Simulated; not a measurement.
# Bands by layer and vacuum level of the (001) face of LiPb (slab Li3Pb2), part 2 of 3

Wanted: the bands by layer, the work function or ionisation potential, and valence spectra of the (001) face of LiPb (slab Li3Pb2). Spin–orbit coupling is left out of the bands unless a step names it.

DFT, LDA, plane-wave PAW, default files, scalar-relativistic.

So far. Step 2 (The crystal that the slab is cut from): At the Fermi level the DOS is 0.70 states/eV a cell, and on the broadened curves Pb 6p holds 82 % of the total there.

## (3) Relaxing the atoms

System of this step: Li3Pb2. The cell holds 5 atoms: 3 Li and 2 Pb. Its edges and angles: a = 3.542 Å, b = 3.542 Å, c = 23.084 Å, α = 90.0°, β = 90.0°, γ = 90.0°. It derives from LiPb. How the cell was made: not stoichiometric; both faces alike. Regions: L1, 1 atom (1 Li); L2, 1 atom (1 Pb); L3, 1 atom (1 Li); rest, 2 atoms (1 Pb and 1 Li). Vacuum lies along c.

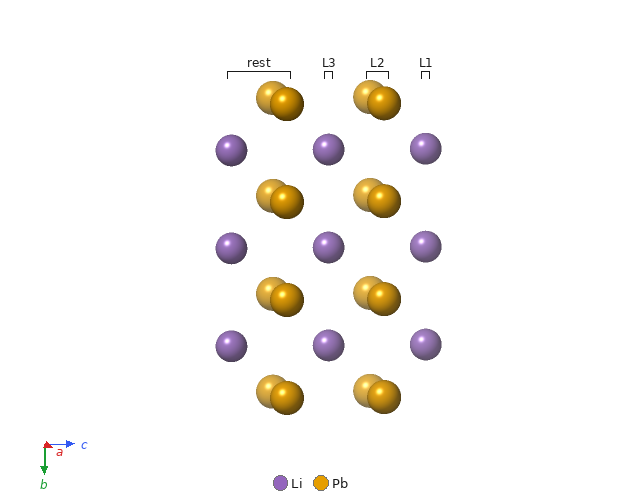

The cell of this step (lithium purple, lead orange). 1×3×1 cells are drawn. Some periodic images of atoms are drawn too.

Levels and vacuum steps follow bond lengths, so the atoms are relaxed first. 1 atoms are held to stand for the bulk.

The input, input.yaml:

```yaml
crystal:
  lattice:
    - [3.5418427564, 0.0, 0.0]
    - [0.0, 3.5418427564, 0.0]
    - [0.0, 0.0, 23.0836855128]
  atoms:
    - { symbol: Li, position: [0.5, 0.5, 0.65343489] }
    - { symbol: Pb, position: [1.0, 1.0, 0.576717445] }
    - { symbol: Li, position: [0.5, 0.5, 0.5] }
    - { symbol: Pb, position: [1.0, 1.0, 0.423282555] }
    - { symbol: Li, position: [0.5, 0.5, 0.34656511] }
kpoints:
  mp_grid: { grid: [8, 8, 1] }
scf:
  occupations: { method: fermi_dirac, width: 0.05 }
  n_extra_bands: 8
hamiltonian:
  xc: lda
  pseudopotentials: { kind: paw }
output:
  forces: true
  write_potential: true
  volumetric_format: []
relax:
  f_tol: 0.03
  max_steps: 45
  constraints: [{ sites: [2] }]
```

On the command line:

```console
$ dft run input.yaml --threads 2 --pin off --max-ram 4096MiB --backend cpu --events-out ev --progress --plain --runs-dir out
```

Numbers of over 12 decimals in the logs are rounded to 6 here.

Output:

```text
[...]
Crystal: 5 atoms, lattice volume = 289.577 Å³
Basis set: ecut = 420 eV, 5641 PW (Γ)
Bands: 27, of which v1, the nominal top of the filled ones, is band 19 counted from 1 (18 counted from 0)
Symmetry: 16 space group operations
[...]
k-points: 15 of 64
[...]
SCF iter   1: F=—  HF=-23810.365973 eV  |F-HF|=—  |Δ(HF+E_count)|=         —  Δρ=3.64e-3  dr2=2.57e-1  ethr=1.77e-3  ⟨swp⟩=9.7  Hψ=2521  notcnv=0  defer=2
[...]
SCF iter   6: F=-23810.321110 eV  HF=-23810.321110 eV  |F-HF|=1.56e-7  |Δ(HF+E_count)|=   1.33e-6  Δρ=1.08e-5  dr2=5.94e-7  ethr=2.38e-8  ⟨swp⟩=8.0  Hψ=2588  notcnv=0
SCF 1 converged in 6 iterations: F = -23810.321110 eV  dr2 = 5.94e-7
[...]
relax step   1: F+E_penalty+E_count = -23810.32110958 eV  Δ(F+E_penalty+E_count) = +0.000e0 eV  max|allowed force component| = 3.870e-1 eV/Å  Δτ_max = 0.0000 Å  (6 SCF iters, dr2 threshold 2.25e-5 eV, accepted)
[...]
iter 1 solved again at ethr=5.22e-5 eV; its pass at ethr=3.10e-3 eV (dr2=1.93e-2 eV) is discarded
[...]
SCF iter   6: F=-23810.427146 eV  HF=-23810.427146 eV  |F-HF|=1.63e-9  |Δ(HF+E_count)|=   2.27e-6  Δρ=7.62e-6  dr2=2.17e-7  ethr=2.53e-8  ⟨swp⟩=11.0  Hψ=3086  notcnv=0
SCF 2 converged in 6 iterations: F = -23810.427146 eV  dr2 = 2.17e-7
relax step   2: F+E_penalty+E_count = -23810.42714582 eV  Δ(F+E_penalty+E_count) = -1.060e-1 eV  max|allowed force component| = 1.261e-1 eV/Å  Δτ_max = 0.1989 Å  (6 SCF iters, dr2 threshold 9.36e-6 eV, accepted)
SCF iter   1: F=—  HF=-23810.548644 eV  |F-HF|=—  |Δ(HF+E_count)|=         —  Δρ=4.08e-3  dr2=2.73e-1  ethr=6.72e-4  ⟨swp⟩=6.5  Hψ=1821  notcnv=0  defer=9
[...]
SCF iter   7: F=-23810.504748 eV  HF=-23810.504748 eV  |F-HF|=8.19e-8  |Δ(HF+E_count)|=   2.70e-9  Δρ=5.88e-6  dr2=7.74e-8  ethr=2.69e-9  ⟨swp⟩=10.5  Hψ=2696  notcnv=0
SCF 3 converged in 7 iterations: F = -23810.504748 eV  dr2 = 7.74e-8
relax step   3: F+E_penalty+E_count = -23810.50474831 eV  Δ(F+E_penalty+E_count) = -7.760e-2 eV  max|allowed force component| = 9.499e-2 eV/Å  Δτ_max = 0.1963 Å  (7 SCF iters, dr2 threshold 9.95e-7 eV, accepted)
[...]
relax step   4: F+E_penalty+E_count = -23810.50350192 eV  Δ(F+E_penalty+E_count) = +1.246e-3 eV  max|allowed force component| = 2.879e-1 eV/Å  Δτ_max = 0.1955 Å  (7 SCF iters, dr2 threshold 9.59e-7 eV, rejected (line search))
[...]
relax step   5: F+E_penalty+E_count = -23810.52259034 eV  Δ(F+E_penalty+E_count) = -1.784e-2 eV  max|allowed force component| = 4.742e-2 eV/Å  Δτ_max = 0.0954 Å  (6 SCF iters, accepted)
SCF iter   1: F=—  HF=-23810.524137 eV  |F-HF|=—  |Δ(HF+E_count)|=         —  Δρ=4.47e-4  dr2=1.78e-3  ethr=7.21e-5  ⟨swp⟩=4.1  Hψ=1016  notcnv=0  defer=25
[...]
SCF iter   6: F=-23810.523874 eV  HF=-23810.523874 eV  |F-HF|=2.44e-10  |Δ(HF+E_count)|=   1.21e-9  Δρ=5.05e-7  dr2=2.66e-9  ethr=2.70e-10  ⟨swp⟩=9.2  Hψ=2393  notcnv=0
SCF 6 converged in 6 iterations: F = -23810.523874 eV  dr2 = 2.66e-9
relax step   6: F+E_penalty+E_count = -23810.52387438 eV  Δ(F+E_penalty+E_count) = -1.284e-3 eV  max|allowed force component| = 6.113e-3 eV/Å  Δτ_max = 0.0251 Å  (6 SCF iters, accepted)
NSCF: frozen V_eff on 15 k-points
the search or the solves at the SCF's close seem to have found levels that the self-consistency loop had missed (the run counts 1). By its estimate they hold under 1e-12 electrons; where the run keeps them, the occupations were computed again with them
WARN: The output density's exchange-correlation potential varies sharply where the density is thin. Do not read a vacuum level from v_tot or v_xc, or from such a field of the output density. On a cell that repeats whose density bears no net charge and no dipole along the vacuum's axis use v_es (v_loc + v_h of the components); under efield.dipole_correction with no amplitude use v_es + v_field, which holds any externa [...]
SCF converged after 6 iterations
Free energy (F): -23810.523874 eV
[...]
Internal energy: -23810.511171 eV  (E = F + TS)
E sigma→0 (E₀):  -23810.517523 eV
Entropy (-TS):   -0.012703 eV (-2.541 meV/atom)
Fermi energy:    0.681924 eV
[...]
--- Forces (eV/Å), atoms counted from 1 ---
  atom   1  Li     0.00000000     0.00000000     0.00395609
  atom   2  Pb     0.00000000     0.00000000    -0.00611349
  atom   3  Li     0.00000000     0.00000000     0.00000000
  atom   4  Pb     0.00000000     0.00000000     0.00611349
  atom   5  Li     0.00000000     0.00000000    -0.00395609
  max |Σ_I F_I| component: 0.00e0 eV/Å
--- Band table (eV; the first three rows and the last of 15) ---
  k-point 0: bands = [... 15 lower, -2.5335, -0.4036, 1.4742, 2.7172, 2.7676, 2.7676, 3.6019, 3.9989, ... 4 higher]
  k-point 1: bands = [... 15 lower, -2.3988, -0.2454, 1.3316, 1.6441, 2.3344, 2.9459, 2.9891, 3.7859, ... 4 higher]
  k-point 2: bands = [... 15 lower, -2.0374, -0.8244, -0.0430, 0.3610, 2.1128, 3.3800, 3.6266, 4.3258, ... 4 higher]
  k-point 14: bands = [... 15 lower, -2.1505, -2.1505, -0.9732, -0.9732, 0.9364, 2.9176, 3.0454, 3.5170, ... 4 higher]
--- Relaxed structure (6 steps of the walk, 5 accepted, 0 SCFs on fresh bases) ---
  F+E_penalty+E_count = -23810.52387438 eV   max|allowed force component| = 6.113e-3 eV/Å
  atoms:
    - { symbol: Li, position: [0.5, 0.5, 0.631096] }
    - { symbol: Pb, position: [1.0, 1.0, 0.570600] }
    - { symbol: Li, position: [0.5, 0.5, 0.5] }
    - { symbol: Pb, position: [1.0, 1.0, 0.429400] }
    - { symbol: Li, position: [0.5, 0.5, 0.368904] }
```

It took 13 s on 2 threads of Arm Neoverse V2, shared host; peak memory 0.49 GiB.

The steps of the relaxation:

```
step  energy less that of the first step (eV)  largest force component (eV/Å)
   1                                   0.0000                          0.3870
   2                                  -0.1060                          0.1261
   3                                  -0.1836                          0.0950
   4                                  -0.1824                          0.2879
   5                                  -0.2015                          0.0474
   6                                  -0.2028                          0.0061
```

Relaxation step 4 was tried and not accepted.

The run keeps the 16 symmetry operations that it works with, so distortions that break them were not tested.

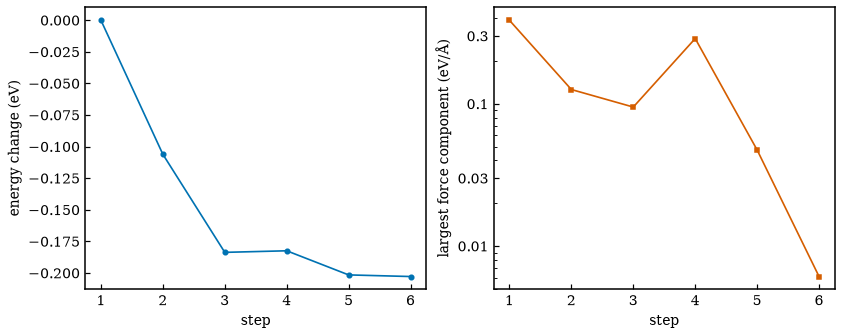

Energy and largest force along the relaxation.

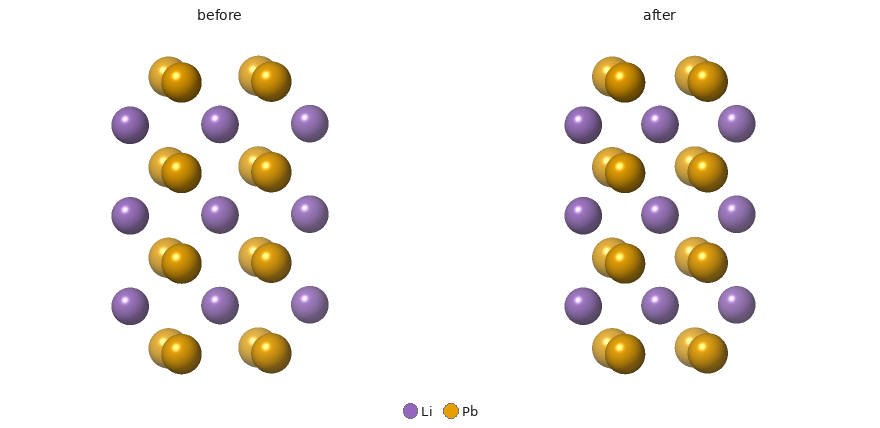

Before and after, at one scale.

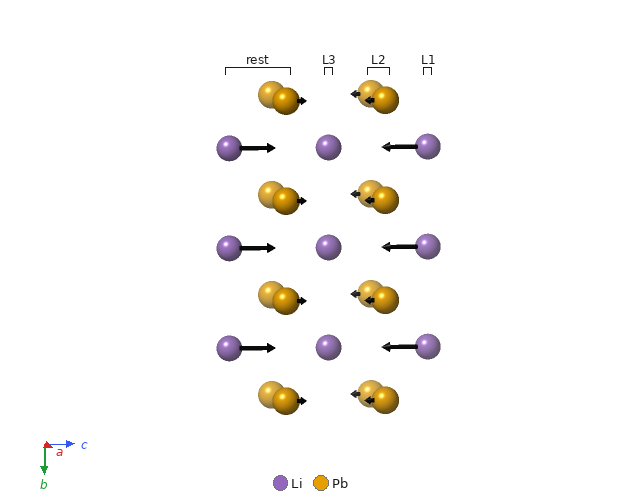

Displacements in the relaxation, exaggerated; the longest in the cell stands for 0.52 Å. 1×3×1 cells are drawn. Some periodic images of atoms are drawn too.

The atoms that moved most (Å):

```
atom     dx     dy      dz  length
 Li1  0.000  0.000  -0.516   0.516
 Li5  0.000  0.000   0.516   0.516
 Pb2  0.000  0.000  -0.141   0.141
 Pb4  0.000  0.000   0.141   0.141
```

The relaxed structure:

```xyz
5
Lattice="3.5418 0.0000 0.0000 0.0000 3.5418 0.0000 0.0000 0.0000 23.0837" Properties=species:S:1:pos:R:3
Li    1.7709    1.7709   14.5680
Pb    3.5418    3.5418   13.1716
Li    1.7709    1.7709   11.5418
Pb    3.5418    3.5418    9.9121
Li    1.7709    1.7709    8.5157
```

Numbers from this step:

```
free energy               : -23810.5239 eV
energy at zero smearing   : -23810.5175 eV
smearing term TS          : 0.01270 eV
Fermi energy              : 0.6819 eV
symmetry operations       : 16
work function, upper face : 3.025 eV
work function, lower face : 3.025 eV
```

Moves this large partly reflect the lattice, which isn't this functional's own: the parent crystal stands at -2.3 GPa.

## (4) Layer-resolved bands, DOS and potential

The main run: bands along the zone's path, each state's share in the top and middle regions, the DOS and the planar potential.

The input, input.yaml:

```yaml
crystal:
  lattice:
    - [3.5418427564, 0.0, 0.0]
    - [0.0, 3.5418427564, 0.0]
    - [0.0, 0.0, 23.0836855128]
  atoms:
    - { symbol: Li, position: [0.5, 0.5, 0.6310961839] }
    - { symbol: Pb, position: [1.0, 1.0, 0.5705999629] }
    - { symbol: Li, position: [0.5, 0.5, 0.5] }
    - { symbol: Pb, position: [1.0, 1.0, 0.4294000371] }
    - { symbol: Li, position: [0.5, 0.5, 0.3689038161] }
kpoints:
  mp_grid: { grid: [10, 10, 1] }
scf:
  occupations: { method: fermi_dirac, width: 0.05 }
  n_extra_bands: 8
hamiltonian:
  xc: lda
  pseudopotentials: { kind: paw }
output:
  forces: true
  write_potential: true
  volumetric_format: []
  efg: { contact_densities: true }
  dos:
    projected: true
    de: 0.05
    e_range: [-30, 12]
    method: { smearing: { sigma: 0.15, scheme: gaussian } }
  eigenstates:
    kpoints:
      - [0.5, 0.5, 0.0]
      - [0.475, 0.475, 0.0]
      - [0.45, 0.45, 0.0]
      - [0.425, 0.425, 0.0]
      - [0.4, 0.4, 0.0]
      - [0.375, 0.375, 0.0]
      # [... 40 more points ...]
      - [0.5, 0.42857143, 0.0]
      - [0.5, 0.46428571, 0.0]
    e_range: [-8.0, 4.0]
    unfold:
      supercell_matrix: [[1, 0, 0], [0, 1, 0], [0, 0, 1]]
      layers:
        axis: 3
        edges: [0.173283, 0.442462, 0.461641, 0.538359, 0.557538, 0.826717]
```

Output:

```text
[...]
Crystal: 5 atoms, lattice volume = 289.577 Å³
Basis set: ecut = 420 eV, 5641 PW (Γ)
Bands: 27, of which v1, the nominal top of the filled ones, is band 19 counted from 1 (18 counted from 0)
Symmetry: 16 space group operations
[...]
k-points: 21 of 100
[...]
SCF iter   1: F=—  HF=-23810.535387 eV  |F-HF|=—  |Δ(HF+E_count)|=         —  Δρ=3.28e-3  dr2=3.52e-2  ethr=1.77e-3  ⟨swp⟩=9.9  Hψ=3555  notcnv=0  defer=6
[...]
SCF iter   7: F=-23810.517273 eV  HF=-23810.517273 eV  |F-HF|=2.72e-9  |Δ(HF+E_count)|=   2.48e-8  Δρ=1.38e-6  dr2=1.39e-8  ethr=2.70e-10  ⟨swp⟩=16.9  Hψ=4544  notcnv=0
SCF 1 converged in 7 iterations: F = -23810.517273 eV  dr2 = 1.39e-8
[...]
SCF converged after 7 iterations
Free energy (F): -23810.517273 eV
[...]
Internal energy: -23810.505565 eV  (E = F + TS)
E sigma→0 (E₀):  -23810.511419 eV
Entropy (-TS):   -0.011708 eV (-2.342 meV/atom)
Fermi energy:    0.698781 eV
[...]
--- Forces (eV/Å), atoms counted from 1 ---
  atom   1  Li     0.00000000     0.00000000     0.02871475
  atom   2  Pb     0.00000000     0.00000000     0.07324795
  atom   3  Li     0.00000000     0.00000000     0.00000000
  atom   4  Pb     0.00000000     0.00000000    -0.07324795
  atom   5  Li     0.00000000     0.00000000    -0.02871475
  max |Σ_I F_I| component: 6.31e-30 eV/Å
[...]
atom   1  Li V_zz =    +0.101644   η = 0.0000   by run symmetry: allowed
            electrostatic potential = -160.121586 V   contact ρ = 91.435030 e/Å³
  atom   2  Pb V_zz =    -9.724065   η = 0.0000   by run symmetry: allowed
            electrostatic potential = -17468.402026 V   contact ρ = 16468865.698122 e/Å³
  atom   3  Li V_zz =    -0.013103   η = 0.0000   by run symmetry: allowed
            electrostatic potential = -160.786089 V   contact ρ = 91.384579 e/Å³
  atom   4  Pb V_zz =    -9.724065   η = 0.0000   by run symmetry: allowed
            electrostatic potential = -17468.402026 V   contact ρ = 16468865.698122 e/Å³
  atom   5  Li V_zz =    +0.101644   η = 0.0000   by run symmetry: allowed
            electrostatic potential = -160.121586 V   contact ρ = 91.435030 e/Å³
--- Band table (eV; the first three rows and the last of 21) ---
  k-point 0: bands = [... 15 lower, -2.5756, -0.4181, 1.4817, 2.6969, 2.6969, 2.7210, 3.6311, 3.9363, ... 4 higher]
  k-point 1: bands = [... 15 lower, -2.4887, -0.3167, 1.5814, 1.6901, 2.6541, 2.8392, 2.9540, 3.7491, ... 4 higher]
  k-point 2: bands = [... 15 lower, -2.2449, -0.0535, -0.0360, 0.9293, 1.9014, 3.1776, 3.2555, 4.0993, ... 4 higher]
  k-point 20: bands = [... 15 lower, -2.2220, -2.2220, -1.0378, -1.0378, 0.8920, 2.8394, 2.9681, 3.4796, ... 4 higher]
```

Wall time 12 s (2 threads); peak memory 0.57 GiB.

This step gave:

```
free energy                                    : -23810.5173 eV
energy at zero smearing                        : -23810.5114 eV
smearing term TS                               : 0.01171 eV
Fermi energy                                   : 0.6988 eV
share of occupied states in no projected shell : 0.0081 of the occupied states in the window
DOS at the Fermi level                         : 1.587 states/eV/cell
work function, upper face                      : 3.033 eV
work function, lower face                      : 3.033 eV
```

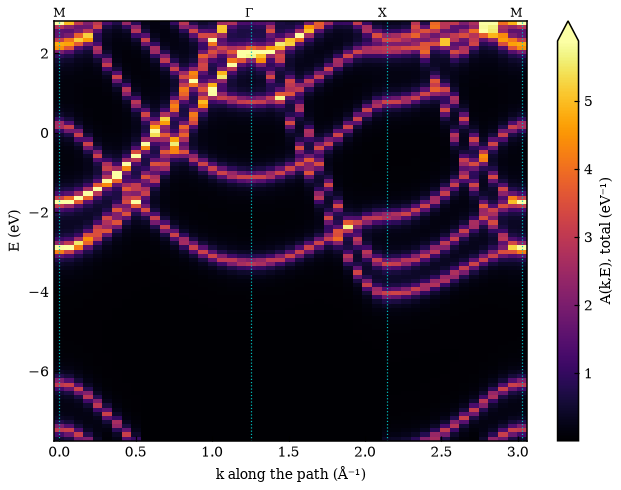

A(k,E), total over k along the path and E. Zero: Fermi level.

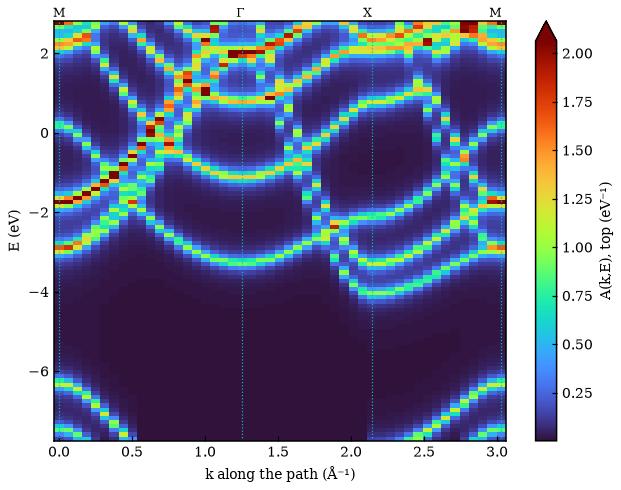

A(k,E), top over k along the path and E. Zero: Fermi level.

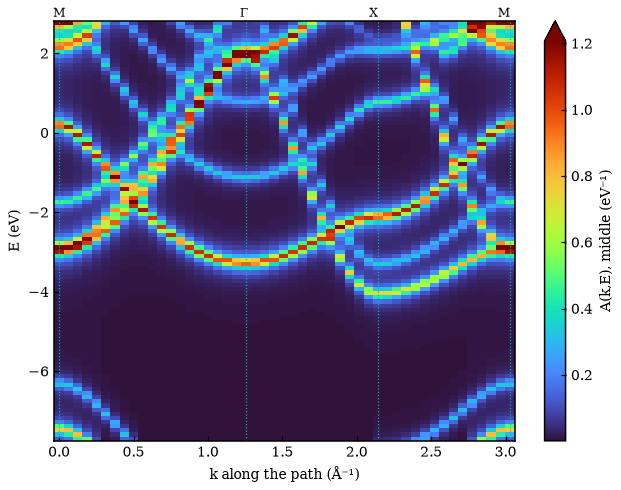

A(k,E), middle over k along the path and E. Zero: Fermi level.

Peaks of A(k,E) at the labelled points: for each region the eleven nearest the zero at most, each over 6 % of that point's highest, and the highest may be left out; weight and spread sum the levels within three half widths or 0.3 eV, so near peaks share levels. Peaks of the spectral function, the first 40 of 52 rows:

```
point  weight on  E (eV)  A (1/eV)  weight near the peak  rms spread of levels (eV)
    M      total   -7.46     3.205                     1                          0
    M      total   -6.32     3.197                     1                          0
    M      total   -2.92     6.424                     2                          0
    M      total   -1.74     6.423                     2                          0
    M      total     0.2     3.222                     1                          0
    M      total    2.18     4.731                     2                      0.064
    M      total    2.24     4.777                     2                      0.064
    M      total    2.78     6.623                     2                          0
    M        top   -7.46       0.9                  0.28                          0
    M        top   -6.32     1.167                 0.366                          0
    M        top   -2.92     1.819                 0.565                          0
    M        top   -1.74     2.524                 0.788                          0
    M        top     0.2     0.952                 0.295                          0
    M        top    2.24     1.511                 0.621                      0.064
    M        top    2.78     2.153                 0.651                          0
    M     middle   -7.46     0.808                 0.253                          0
    M     middle   -6.32     0.328                 0.101                          0
    M     middle   -2.92     1.745                 0.546                          0
    M     middle   -1.74     0.457                 0.138                          0
    M     middle     0.2     1.168                 0.365                          0
    M     middle    2.16      0.97                 0.378                      0.063
    M     middle    2.78     1.991                  0.61                          0
    Γ      total   -3.28     3.188                     1                          0
    Γ      total   -1.12     3.212                     1                          0
    Γ      total    0.78     3.275                     1                          0
    Γ      total       2     9.512                     3                      0.011
    Γ        top   -3.28     0.985                 0.309                          0
    Γ        top   -1.12     1.298                 0.405                          0
    Γ        top    0.78     1.457                 0.449                          0
    Γ        top       2     2.967                  0.94                      0.012
    Γ     middle   -3.28     1.054                 0.332                          0
    Γ     middle   -1.12     0.332                 0.103                          0
    Γ     middle    0.78     0.276                 0.082                          0
    Γ     middle       2     2.124                  0.67                      0.008
    X      total   -4.06     3.246                     1                          0
    X      total    -3.3     3.263                     1                          0
    X      total   -2.12     3.205                     1                          0
    X      total    0.76     3.198                     1                          0
    X      total    2.08     3.546                     2                      0.148
    X      total    2.38     3.518                     1                          0
```

The DOS has structure finer than the step of the table below, so its rows give means over 2 eV, whole bins alone (the curve runs from -18.8 to 4.28 eV). Peaks (eV: height): total -16.7: 56.4; Pb 6p -2.3: 2.45, -1.1: 1.80, -0.6: 1.76, 2.6: 1.63; Pb 6s -9.0: 1.54, -8.6: 1.12, -7.8: 1.30, 0.3: 0.218; Li 2s -10.2: 0.275, 2.1: 1.61, 3.4: 0.815, 3.9: 0.694; Li 2p* 2.8: 1.71, 3.5: 2.67, 3.9: 2.86.

* holds the states left over by the projection beside any projected weight of its own. Table of DOS by E, zero at the Fermi level; means over each step; values in states/eV/cell:

```
E (eV)   total    Pb 6p    Pb 6s    Li 2s   Li 2p*    Pb 5d
   -16    9.72   0.0101  0.00408  0.00790        0     9.69
   -14       0        0        0        0        0        0
   -12       0        0   7.7e-6   6.4e-6        0        0
   -10   0.839   0.0634    0.594    0.176  0.00349  0.00226
    -8    1.07    0.127    0.885   0.0448  0.00487  0.00302
    -6  0.0951  0.00841   0.0863   2.0e-4   1.9e-4        0
    -4   0.551    0.456   0.0114   0.0741  0.00843   9.2e-4
    -2    2.11     1.81   0.0927    0.143   0.0604  0.00484
     0    1.79     1.21    0.161    0.286    0.128  0.00404
     2    2.77     1.06   0.0787    0.894    0.734  0.00407
```

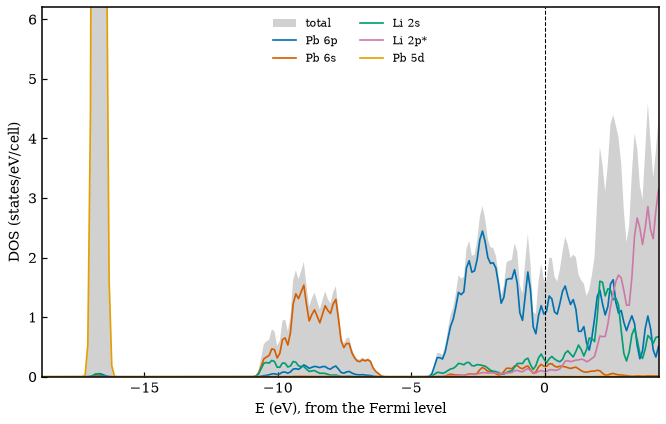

DOS, plotted against E. The peaks of deep states run off the scale.

Simulated valence spectra by photon energy, shown to 13 eV, since a deeper line would dwarf them at some energies; the 100 % can be that line's tail at the edge; this run's widths, added to any smearing of the DOS itself: Gaussian 0.35 eV, Lorentzian 0.2 eV. Intensity against binding energy, zero at the Fermi level; values in % of the maximum within 13 eV:

```
binding energy (eV)  21.2 eV  100 eV  1486.7 eV  2984.3 eV  5950 eV
                  0     30.3    38.7       29.3       29.9     28.2
                  2     90.3    88.8       81.4       84.3     79.2
                  4     16.6    21.4       15.6       15.7     14.3
                  6     1.50    9.20       6.77       6.29     5.48
                  8     20.5    64.5       84.9       85.3     85.7
                 10     13.0    51.7       43.4       42.4     41.0
                 12        -    33.4       15.1       12.1     7.61
```

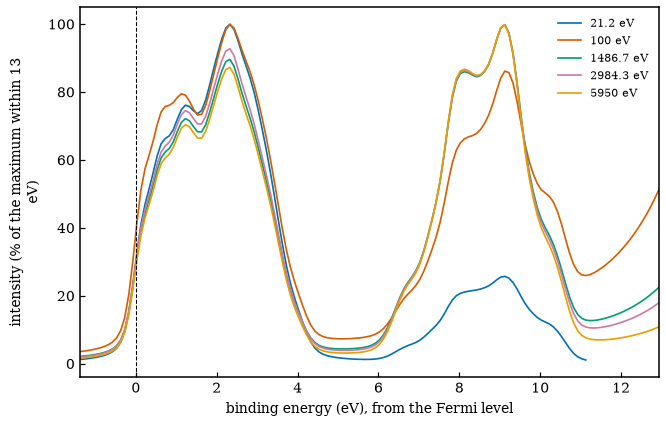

Intensity, plotted against binding energy.

(Continued in part 3 of 3.)

[Logs are printed without paths, hosts, clocks, repeated set-up lines and the standing remarks that a program may print on its own settings, such as how far it seeks lower states.]

[Hosts, paths, dates, database ids (printed as entryN), source tags and the programs' standing remarks are cut or masked in the printed files.]

[Maps of the electrostatic potential energy from the program leave out the sawtooth potential of an applied field or a dipole correction, so their vacuum need not be flat; work functions include it.]
